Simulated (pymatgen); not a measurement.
# Solving a cubic structure from its powder pattern

A compound of potassium and selenium in the ratio 2 : 1, with a density of 2.31 g/cm³, gives this powder pattern with Cu Kα radiation (1.5418 Å). What is its structure?

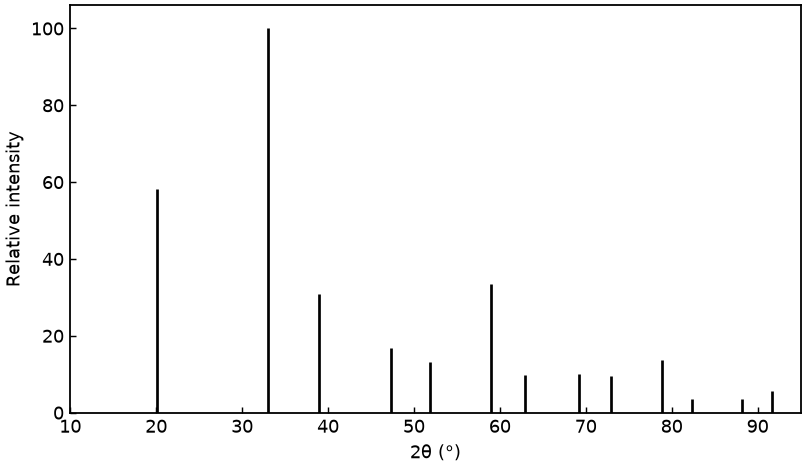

## Solution

1. With Cu Kα radiation (1.5418 Å) the first seven lines stand at 2θ = 20.04°, 33.01°, 38.91°, 47.37°, 51.92°, 58.95° and 62.91°. Their sin² θ stand to each other as 3, 8, 11, 16, 19, 24 and 27, sums of three squares. Only lines with all indices odd or all even occur, so the lattice is face-centred cubic, with a = 7.676 Å.
2. A formula unit weighs 157.2 g/mol. With the density of 2.31 g/cm³ the cell holds ρa³N_A/M = 4.00 of them, so four.
3. The four selenium atoms take the points of the face-centred lattice. Eight potassium atoms fit where a cubic cell has eight equal places of high symmetry, at the quarters of its diagonals.

K₂Se has the fluorite structure with the places of metal and nonmetal exchanged (antifluorite), space group Fm3̄m, a = 7.676 Å. Each potassium atom has four selenium neighbours at √3a/4 = 3.32 Å. (The pattern is a simulation.)

The run (pymatgen, X-ray powder pattern, K2Se) took 1.4 s on 1 thread of Arm Neoverse V1, shared host.
